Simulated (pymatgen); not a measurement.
# X-ray and neutron powder patterns of AsF₃

AsF₃ in the orthorhombic space group Pna2₁, with a = 6.763 Å, b = 5.068 Å and c = 7.151 Å (computed by DFT). The two patterns below are simulations from the same structure, for X-rays of 0.2066 Å and neutrons of 1.225 Å (without magnetic scattering). The axis Q = 4π sin θ/λ doesn’t depend on the wavelength, so lines of the same planes stand at the same place.

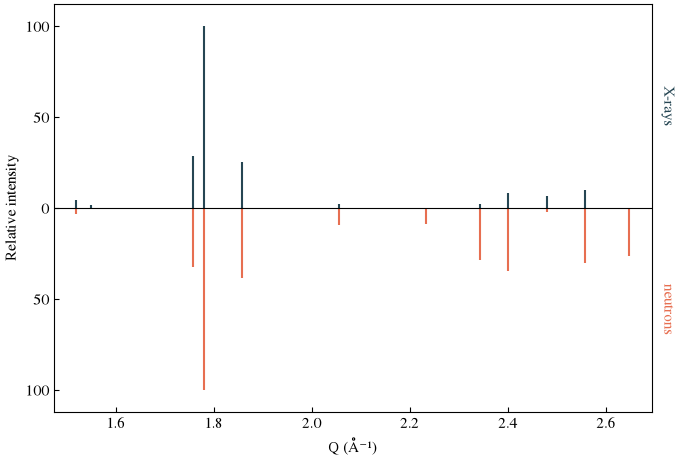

(111), at d = 3.528 Å, is the strongest line with both in the range shown. (211) goes from 8 % with X-rays to 35 % with neutrons. X-rays scatter from electrons, so As with 33 of them outweighs F with 9, and the atoms' scattering falls off towards high Q. Neutrons scatter from nuclei, without such a fall-off, and with scattering lengths that have nothing to do with the number of electrons: 6.6 fm for As and 5.7 fm for F. Both patterns are scaled to their strongest line in the range shown; lines under about 0.5 % are missing. The run says nothing on whether this crystal structure is the stable one.

Wall times of the underlying runs (pymatgen, AsF3), all on 1 thread of Arm Neoverse V2, shared host:

| run | wall time |
| --- | --- |
| X-ray powder pattern | 1.1 s |
| neutron powder pattern | 1.1 s |
